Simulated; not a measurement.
# Preparing Li2S (Fm-3m) as a host crystal

Aim: the runs on the perfect crystal Li2S (Fm-3m) that a defect calculation needs first.

Calculated with an electronic-structure code; plane-wave PAW DFT, PBE; relaxation of the defect-free supercell from random displacements, a test of the host's stability.

### Step 1. Set-up

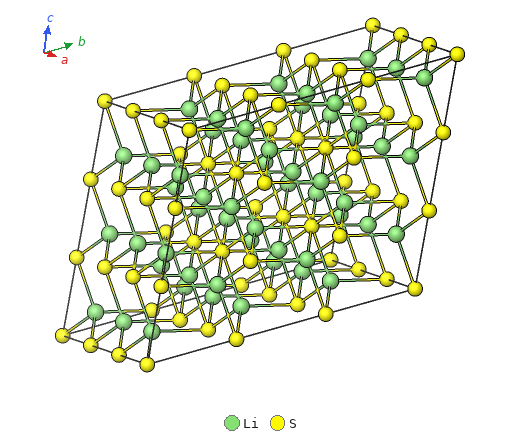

The starting structure, seen slightly off an axis (lithium green, sulfur yellow). Some periodic images of atoms are drawn too.

The cell holds 81 atoms: 54 Li and 27 S. Its edges and angles: a = 12.103 Å, b = 12.103 Å, c = 12.103 Å, α = 60.0°, β = 60.0°, γ = 60.0°.

### Step 2. Defect free supercell relaxed from displaced atoms

The input displaces the atoms at random before the relaxation, so that it can leave a symmetric saddle if there is one.

The input, pristine.rattled/input.yaml:

```yaml
crystal:
  lattice:
    - [0.0, 8.5580633759, 8.5580633759]
    - [8.5580633759, 0.0, 8.5580633759]
    - [8.5580633759, 8.5580633759, 0.0]
  atoms:
    - { symbol: Li, position: [0.25, 0.25, 0.25] }
    - { symbol: Li, position: [0.0833333333, 0.0833333333, 0.0833333333] }
    - { symbol: S, position: [0.0, 0.0, 0.0] }
    - { symbol: Li, position: [0.25, 0.25, 0.5833333333] }
    - { symbol: Li, position: [0.0833333333, 0.0833333333, 0.4166666667] }
    - { symbol: S, position: [0.0, 0.0, 0.3333333333] }
    - { symbol: Li, position: [0.25, 0.25, 0.9166666667] }
    - { symbol: Li, position: [0.0833333333, 0.0833333333, 0.75] }
    - { symbol: S, position: [0.0, 0.0, 0.6666666667] }
    - { symbol: Li, position: [0.25, 0.5833333333, 0.25] }
    - { symbol: Li, position: [0.0833333333, 0.4166666667, 0.0833333333] }
    - { symbol: S, position: [0.0, 0.3333333333, 0.0] }
    - { symbol: Li, position: [0.25, 0.5833333333, 0.5833333333] }
    - { symbol: Li, position: [0.0833333333, 0.4166666667, 0.4166666667] }
    - { symbol: S, position: [0.0, 0.3333333333, 0.3333333333] }
    - { symbol: Li, position: [0.25, 0.5833333333, 0.9166666667] }
    - { symbol: Li, position: [0.0833333333, 0.4166666667, 0.75] }
    - { symbol: S, position: [0.0, 0.3333333333, 0.6666666667] }
    - { symbol: Li, position: [0.25, 0.9166666667, 0.25] }
    - { symbol: Li, position: [0.0833333333, 0.75, 0.0833333333] }
    - { symbol: S, position: [0.0, 0.6666666667, 0.0] }
    - { symbol: Li, position: [0.25, 0.9166666667, 0.5833333333] }
    - { symbol: Li, position: [0.0833333333, 0.75, 0.4166666667] }
    - { symbol: S, position: [0.0, 0.6666666667, 0.3333333333] }
    - { symbol: Li, position: [0.25, 0.9166666667, 0.9166666667] }
    - { symbol: Li, position: [0.0833333333, 0.75, 0.75] }
    - { symbol: S, position: [0.0, 0.6666666667, 0.6666666667] }
    - { symbol: Li, position: [0.5833333333, 0.25, 0.25] }
    - { symbol: Li, position: [0.4166666667, 0.0833333333, 0.0833333333] }
    - { symbol: S, position: [0.3333333333, 0.0, 0.0] }
    - { symbol: Li, position: [0.5833333333, 0.25, 0.5833333333] }
    - { symbol: Li, position: [0.4166666667, 0.0833333333, 0.4166666667] }
    - { symbol: S, position: [0.3333333333, 0.0, 0.3333333333] }
    - { symbol: Li, position: [0.5833333333, 0.25, 0.9166666667] }
    - { symbol: Li, position: [0.4166666667, 0.0833333333, 0.75] }
    - { symbol: S, position: [0.3333333333, 0.0, 0.6666666667] }
    - { symbol: Li, position: [0.5833333333, 0.5833333333, 0.25] }
    - { symbol: Li, position: [0.4166666667, 0.4166666667, 0.0833333333] }
    - { symbol: S, position: [0.3333333333, 0.3333333333, 0.0] }
    - { symbol: Li, position: [0.5833333333, 0.5833333333, 0.5833333333] }
    - { symbol: Li, position: [0.4166666667, 0.4166666667, 0.4166666667] }
    - { symbol: S, position: [0.3333333333, 0.3333333333, 0.3333333333] }
    - { symbol: Li, position: [0.5833333333, 0.5833333333, 0.9166666667] }
    - { symbol: Li, position: [0.4166666667, 0.4166666667, 0.75] }
    - { symbol: S, position: [0.3333333333, 0.3333333333, 0.6666666667] }
    - { symbol: Li, position: [0.5833333333, 0.9166666667, 0.25] }
    - { symbol: Li, position: [0.4166666667, 0.75, 0.0833333333] }
    - { symbol: S, position: [0.3333333333, 0.6666666667, 0.0] }
    - { symbol: Li, position: [0.5833333333, 0.9166666667, 0.5833333333] }
    - { symbol: Li, position: [0.4166666667, 0.75, 0.4166666667] }
    - { symbol: S, position: [0.3333333333, 0.6666666667, 0.3333333333] }
    - { symbol: Li, position: [0.5833333333, 0.9166666667, 0.9166666667] }
    - { symbol: Li, position: [0.4166666667, 0.75, 0.75] }
    - { symbol: S, position: [0.3333333333, 0.6666666667, 0.6666666667] }
    - { symbol: Li, position: [0.9166666667, 0.25, 0.25] }
    - { symbol: Li, position: [0.75, 0.0833333333, 0.0833333333] }
    - { symbol: S, position: [0.6666666667, 0.0, 0.0] }
    - { symbol: Li, position: [0.9166666667, 0.25, 0.5833333333] }
    - { symbol: Li, position: [0.75, 0.0833333333, 0.4166666667] }
    - { symbol: S, position: [0.6666666667, 0.0, 0.3333333333] }
    - { symbol: Li, position: [0.9166666667, 0.25, 0.9166666667] }
    - { symbol: Li, position: [0.75, 0.0833333333, 0.75] }
    - { symbol: S, position: [0.6666666667, 0.0, 0.6666666667] }
    - { symbol: Li, position: [0.9166666667, 0.5833333333, 0.25] }
    - { symbol: Li, position: [0.75, 0.4166666667, 0.0833333333] }
    - { symbol: S, position: [0.6666666667, 0.3333333333, 0.0] }
    - { symbol: Li, position: [0.9166666667, 0.5833333333, 0.5833333333] }
    - { symbol: Li, position: [0.75, 0.4166666667, 0.4166666667] }
    - { symbol: S, position: [0.6666666667, 0.3333333333, 0.3333333333] }
    - { symbol: Li, position: [0.9166666667, 0.5833333333, 0.9166666667] }
    - { symbol: Li, position: [0.75, 0.4166666667, 0.75] }
    - { symbol: S, position: [0.6666666667, 0.3333333333, 0.6666666667] }
    - { symbol: Li, position: [0.9166666667, 0.9166666667, 0.25] }
    - { symbol: Li, position: [0.75, 0.75, 0.0833333333] }
    - { symbol: S, position: [0.6666666667, 0.6666666667, 0.0] }
    - { symbol: Li, position: [0.9166666667, 0.9166666667, 0.5833333333] }
    - { symbol: Li, position: [0.75, 0.75, 0.4166666667] }
    - { symbol: S, position: [0.6666666667, 0.6666666667, 0.3333333333] }
    - { symbol: Li, position: [0.9166666667, 0.9166666667, 0.9166666667] }
    - { symbol: Li, position: [0.75, 0.75, 0.75] }
    - { symbol: S, position: [0.6666666667, 0.6666666667, 0.6666666667] }
basis:
  ecutwfc: 420
  xc_grid: 2
hamiltonian:
  xc: pbe
kpoints:
  mp_grid: { grid: [1, 1, 1] }
scf:
  occupations: { method: fermi_dirac, width: 0.01 }
  max_iter: 100
  lower_state_search: "off"
output:
  forces: true
relax:
  f_tol: 0.015
  max_steps: 120
  random_displacement: { amplitude: 0.06, seed: 5993 }
checkpoint:
  write: "../pristine.rattled.run"
  compress: false
  write_wavefunctions: false
  write_every: 100000
```

Started as:

```
dft run input.yaml --threads 8 --pin off --max-ram 15073MiB --backend cpu --events-out ev --progress --plain --runs-dir out
```

Numbers of over 12 decimals in the logs are rounded to 6 here.

What it wrote:

```text
[... repeated set-up lines and file paths are left out, and long positions are rounded to six places ...]
Engine: dft, x86_64-unknown-linux-gnu
Pseudopotentials: kind: paw
Pseudopotential: Li, paw, valence charge 3, recommended cutoff 420 eV (normal), Li.paw
Pseudopotential: S, paw, valence charge 6, recommended cutoff 420 eV (normal), S.paw
Functional definition: PBE
  parameter kappa = 0.804
  parameter beta = 0.066725
  exchange = pbe_x(kappa = kappa, mu = beta*pi^2/3)
  correlation = pbe_c(beta = beta)
Crystal: 81 atoms, lattice volume = 1253.593 Å³
Basis set: ecut = 420 eV, 24357 PW (Γ), exchange–correlation on 162×162×162 points (8 copies of the dense FFT grid, shifted against one another)
Bands: 243, of which v1, the nominal top of the filled ones, is band 162 counted from 1 (161 counted from 0)
Symmetry: 1 space group operations
k-points: 1
Non-local potential: Li, projectors of the file, l = 0: 3, l = 1: 2, l = 2: 1
Non-local potential: S, projectors of the file, l = 0: 2, l = 1: 2, l = 2: 2
PAW form: soft (Blöchl's): semilocal exchange-correlation on the pseudo side does not see the compensation charge
PAW one-centre angular grid: Li, 110 points (default); XC on 64 Gauss nodes
PAW one-centre angular grid: S, 110 points (default); XC on 64 Gauss nodes
Initial density: superposition of atomic densities (neutral atoms: chi_scale 0, normalization atom), corrected by the library's trained network
Initial wavefunctions: pseudopotential atomic-orbital guess
Functional: x = pbe(κ = 0.804, μ = 0.219515), c = pbe(β = 0.066725)
SCF iter   1: F=—  HF=-35516.618892 eV  |F-HF|=—  |Δ(HF+E_count)|=         —  Δρ=1.24e-3  dr2=3.90e-2  ethr=1.77e-3  ⟨swp⟩=6.0  Hψ=1030  notcnv=0  defer=54
preconditioner: auto → Resta (q_TF=auto, 2.177 Å⁻¹)  ε∞=3.2  [insulator: Δε(μ)=4.036 eV  Ē_g=10.466 eV  σ=0.010 eV  W_gap=1.00  n_scr=228 (ndim 8)  ℏωp=15.4 eV  f_vac=0.002  D(μ)=0.00/eV (n_scr^D=0)  ε∞_Penn≈3.2]
SCF iter   2: F=—  HF=-35516.580862 eV  |F-HF|=—  |Δ(HF+E_count)|=   3.80e-2  Δρ=3.76e-4  dr2=2.98e-3  ethr=1.20e-5  ⟨swp⟩=2.0  Hψ=395  notcnv=0  defer=74
SCF iter   3: F=—  HF=-35516.581132 eV  |F-HF|=—  |Δ(HF+E_count)|=   2.70e-4  Δρ=1.60e-4  dr2=3.98e-4  ethr=9.19e-7  ⟨swp⟩=2.0  Hψ=257  notcnv=0  defer=74
SCF iter   4: F=—  HF=-35516.581468 eV  |F-HF|=—  |Δ(HF+E_count)|=   3.36e-4  Δρ=2.73e-5  dr2=1.17e-5  ethr=1.23e-7  ⟨swp⟩=2.0  Hψ=277  notcnv=0  defer=74
iter 5 did not close the SCF: its close was put off for the readings that it lacked (scf_convergence_deferred on its scf_iter line)
SCF iter   5: F=-35516.581485 eV  HF=-35516.581484 eV  |F-HF|=1.70e-6  |Δ(HF+E_count)|=   1.56e-5  Δρ=7.67e-6  dr2=1.13e-6  ethr=3.62e-9  ⟨swp⟩=2.0  Hψ=277  notcnv=0  defer=74
SCF iter   6: F=-35516.581486 eV  HF=-35516.581486 eV  |F-HF|=7.71e-8  |Δ(HF+E_count)|=   2.13e-6  Δρ=2.49e-6  dr2=1.12e-7  ethr=3.50e-10  ⟨swp⟩=1.0  Hψ=524  notcnv=0
SCF 1 converged in 6 iterations: F = -35516.581486 eV  dr2 = 1.12e-7
  greatest PAW one-centre occupation: 1.000 electrons in one spin orbital (limit 2), on the Li atom at site 64 (counted from 0), in its partial waves of l = 0
relax step   1: F+E_penalty+E_count = -35516.58148576 eV  Δ(F+E_penalty+E_count) = +0.000e0 eV  max|allowed force component| = 5.148e-1 eV/Å  Δτ_max = 0.0000 Å  (6 SCF iters, dr2 threshold 5.63e-6 eV, accepted)
[...]
relax step   2: F+E_penalty+E_count = -35517.01892336 eV  Δ(F+E_penalty+E_count) = -4.374e-1 eV  max|allowed force component| = 1.700e-1 eV/Å  Δτ_max = 0.0963 Å  (5 SCF iters, dr2 threshold 1.66e-5 eV, accepted)
relax step   3: F+E_penalty+E_count = -35517.13144409 eV  Δ(F+E_penalty+E_count) = -1.125e-1 eV  max|allowed force component| = 6.117e-3 eV/Å  Δτ_max = 0.0741 Å  (6 SCF iters, dr2 threshold 1.81e-6 eV, accepted)
[...]
relax step   4: F+E_penalty+E_count = -35517.13144411 eV  Δ(F+E_penalty+E_count) = -2.089e-8 eV  max|allowed force component| = 6.108e-3 eV/Å  Δτ_max = 0.0000 Å  (3 SCF iters, accepted)
SCF converged after 3 iterations
Free energy (F): -35517.131444 eV
Harris-Foulkes:  -35517.131444 eV  (|F-HF|=2.56e-8)
Internal energy: -35517.131444 eV  (E = F + TS)
E sigma→0 (E₀):  -35517.131444 eV
Fermi energy:    4.402680 eV
--- Per-component energies (eV) ---
  E_band       = -4803.710877
  E_kinetic    = 4128.493304
  E_local      = -9988.685506  (includes V_loc(G=0)·N_el)
  E_nonlocal   = -1029.402274
  E_hartree    = 3038.598101
  E_xc         = -3247.296432
  E_vxc        = -3167.442887  (∫ρ·V_xc dr)
  E_paw        = -17347.489638  (= ΣΔE_a)
  E_vpaw       = -823.873343  (= ΣTr[D̂ρ^β])
  E_aug_tail   = 0.001340  (compensation charges beyond the density's cutoff)
  E_ewald      = -11071.350339
  E_smearing   = -0.000000  (= −TS)
  E_closure    = -0.000000  (closes the sum)
  Σ components = -35517.131444   (vs F -35517.131444, Δ=0.00e0)
--- Forces (eV/Å), atoms counted from 1 ---
  atom   1  Li     0.00106879    -0.00061746    -0.00224458
  atom   2  Li    -0.00094417    -0.00229375     0.00187357
  atom   3  S      0.00004373     0.00211741     0.00177186
  atom   4  Li    -0.00255698    -0.00394519    -0.00536232
  atom   5  Li     0.00012252    -0.00302447    -0.00436427
  atom   6  S      0.00037638    -0.00093076    -0.00047574
  atom   7  Li     0.00189998    -0.00188788     0.00252750
  atom   8  Li     0.00223525     0.00186891    -0.00167088
  atom   9  S      0.00032376     0.00172059     0.00052005
  atom  10  Li    -0.00110661     0.00208496    -0.00085445
  atom  11  Li    -0.00132601     0.00000912     0.00009552
  atom  12  S      0.00067046     0.00096315    -0.00032195
  atom  13  Li     0.00019555     0.00078867    -0.00211736
  atom  14  Li     0.00086841    -0.00077530     0.00280194
  atom  15  S      0.00082809    -0.00088542     0.00057016
  atom  16  Li     0.00009271     0.00280175    -0.00050022
  atom  17  Li    -0.00120826     0.00025381    -0.00113389
  atom  18  S      0.00042158    -0.00122604     0.00097873
  atom  19  Li    -0.00240305    -0.00137102     0.00318224
  atom  20  Li     0.00108677    -0.00095323    -0.00115861
  atom  21  S      0.00106392     0.00027375     0.00038777
  atom  22  Li    -0.00191294    -0.00300423     0.00173201
  atom  23  Li     0.00015267     0.00334396     0.00306937
  atom  24  S     -0.00112440    -0.00052238     0.00067536
[...]
atom  74  Li    -0.00044784     0.00327802    -0.00420235
  atom  75  S     -0.00208083     0.00016634     0.00136633
  atom  76  Li     0.00009720     0.00224511    -0.00171646
  atom  77  Li     0.00099752    -0.00278214     0.00139216
  atom  78  S      0.00022485    -0.00051747    -0.00252790
  atom  79  Li    -0.00105443    -0.00044151    -0.00500792
  atom  80  Li     0.00146091    -0.00008013     0.00135439
  atom  81  S     -0.00073341     0.00038776     0.00161656
  max |Σ_I F_I| component: 2.11e-5 eV/Å
--- Relaxed structure (4 steps of the walk, 4 accepted, 0 SCFs on fresh bases) ---
  F+E_penalty+E_count = -35517.13144411 eV   max|allowed force component| = 6.108e-3 eV/Å
  atoms:
    - { symbol: Li, position: [0.250215, 0.250119, 0.249966] }
    - { symbol: Li, position: [0.083290, 0.083250, 0.083647] }
    - { symbol: S, position: [-8.832127746706114e-5, 0.000153, 6.668710345676023e-5] }
    - { symbol: Li, position: [0.250204, 0.250258, 0.583431] }
    - { symbol: Li, position: [0.083616, 0.083431, 0.416773] }
    - { symbol: S, position: [-9.533270223849724e-6, 4.341945625874158e-5, 0.333496] }
    - { symbol: Li, position: [0.250037, 0.249837, 0.916886] }
    - { symbol: Li, position: [0.083412, 0.083544, 0.749838] }
    - { symbol: S, position: [-3.3112552639971915e-5, 0.000114, 0.666716] }
    - { symbol: Li, position: [0.249872, 0.583550, 0.250065] }
    - { symbol: Li, position: [0.083341, 0.416783, 0.083440] }
    - { symbol: S, position: [6.9781941210878e-5, 0.333360, 0.000146] }
    - { symbol: Li, position: [0.249993, 0.583532, 0.583358] }
    - { symbol: Li, position: [0.083335, 0.416562, 0.416879] }
    - { symbol: S, position: [8.041943503039883e-5, 0.333369, 0.333456] }
    - { symbol: Li, position: [0.249890, 0.583575, 0.916609] }
    - { symbol: Li, position: [0.083372, 0.416773, 0.750181] }
    - { symbol: S, position: [3.400389630692224e-5, 0.333321, 0.666847] }
    - { symbol: Li, position: [0.249855, 0.916609, 0.250456] }
    - { symbol: Li, position: [0.083336, 0.750108, 0.083395] }
    - { symbol: S, position: [-9.652849433494648e-6, 0.666839, 1.700894647099771e-5] }
    - { symbol: Li, position: [0.250062, 0.916618, 0.583595] }
    - { symbol: Li, position: [0.083082, 0.750035, 0.416830] }
    - { symbol: S, position: [-4.78965844702417e-5, 0.666679, 0.333502] }
    - { symbol: Li, position: [0.249908, 0.916900, 0.916526] }
    - { symbol: Li, position: [0.083188, 0.750177, 0.750029] }
    - { symbol: S, position: [-2.8102992095602186e-5, 0.666713, 0.666802] }
    - { symbol: Li, position: [0.583092, 0.250376, 0.250200] }
    - { symbol: Li, position: [0.416569, 0.083172, 0.083655] }
    - { symbol: S, position: [0.333257, -2.2192382942543e-5, 0.000217] }
    - { symbol: Li, position: [0.583396, 0.250040, 0.583407] }
    - { symbol: Li, position: [0.416668, 0.083580, 0.416818] }
    - { symbol: S, position: [0.333446, 1.1164415210623835e-5, 0.333536] }
    - { symbol: Li, position: [0.583137, 0.250121, 0.916771] }
    - { symbol: Li, position: [0.416751, 0.083357, 0.750143] }
    - { symbol: S, position: [0.333368, 0.000131, 0.666713] }
[...]
- { symbol: S, position: [0.333287, 0.333437, 5.1570347170182274e-5] }
[...]
- { symbol: S, position: [0.333313, 0.333580, 0.333353] }
[...]
- { symbol: S, position: [0.333358, 0.333380, 0.666770] }
[...]
- { symbol: S, position: [0.333225, 0.666896, 3.881495973112603e-5] }
[...]
- { symbol: S, position: [0.333301, 0.666736, 0.333497] }
[...]
- { symbol: S, position: [0.333371, 0.666760, 0.666701] }
[...]
- { symbol: S, position: [0.666590, 0.000187, 0.000103] }
[...]
- { symbol: S, position: [0.666683, 0.000124, 0.333493] }
[...]
- { symbol: S, position: [0.666628, -6.076535728483101e-7, 0.666800] }
[...]
- { symbol: S, position: [0.666582, 0.333504, 0.000184] }
[...]
- { symbol: S, position: [0.666727, 0.333513, 0.333417] }
    - { symbol: Li, position: [0.916659, 0.583467, 0.916803] }
    - { symbol: Li, position: [0.749936, 0.416589, 0.750320] }
    - { symbol: S, position: [0.666630, 0.333365, 0.666772] }
    - { symbol: Li, position: [0.916624, 0.916704, 0.250034] }
    - { symbol: Li, position: [0.750055, 0.750418, 0.083185] }
    - { symbol: S, position: [0.666646, 0.666791, 0.000149] }
    - { symbol: Li, position: [0.916622, 0.916878, 0.583283] }
    - { symbol: Li, position: [0.750092, 0.749899, 0.416939] }
    - { symbol: S, position: [0.666802, 0.666805, 0.333345] }
    - { symbol: Li, position: [0.916742, 0.917025, 0.916642] }
    - { symbol: Li, position: [0.750023, 0.749972, 0.750110] }
    - { symbol: S, position: [0.666658, 0.666599, 0.666886] }
```

Wall time 10 s (8 threads of Intel Xeon Platinum 8375C at 2.90GHz (Ice Lake), shared host); peak memory 1.3 GiB.

Relaxation path:

| step | energy less that of the first step (eV) | largest force component (eV/Å) |
| --- | --- | --- |
| 1 | 0.0000 | 0.5148 |
| 2 | -0.4374 | 0.1700 |
| 3 | -0.5500 | 0.0061 |
| 4 | -0.5500 | 0.0061 |

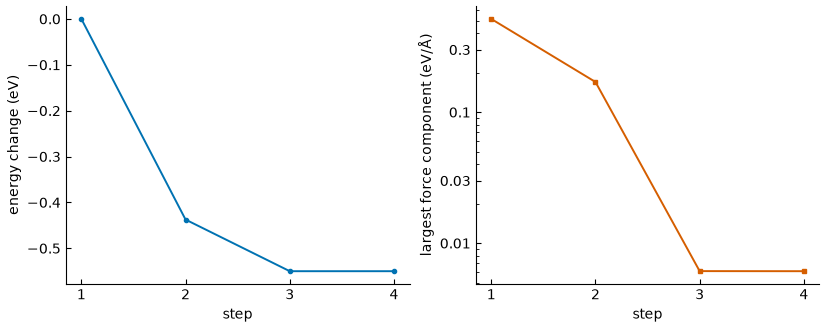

Energy and largest force along the relaxation.

The relaxation ends 6.8 meV an atom lower than the displaced start, with a largest force component of 0.0061 eV/Å.

### Step 3. Summary of results

| Quantity | Value |
| --- | --- |
| symmetric supercell less the displaced and relaxed one | 0.000 eV |

The energy fell by 0.550 eV from the randomly displaced start; the atoms end within 0.005 Å of the sites as typed, once the mean shift is taken out. The displaced cell ends within 0.01 eV of the symmetric one, so no lower structure shows in this supercell. All at zero temperature.

[Logs are printed without paths, hosts, clocks, repeated set-up lines and the standing remarks that a program may print on its own settings, such as how far it seeks lower states.]

[Hosts, paths, dates, database ids (printed as entryN), source tags and the programs' standing remarks are cut or masked in the printed files.]

[Runs of the host that timed out are not shown.]

[For some hosts the program warned that the k-mesh of the response run may be too coarse for force constants and the static dielectric constant; such warnings are not always shown.]
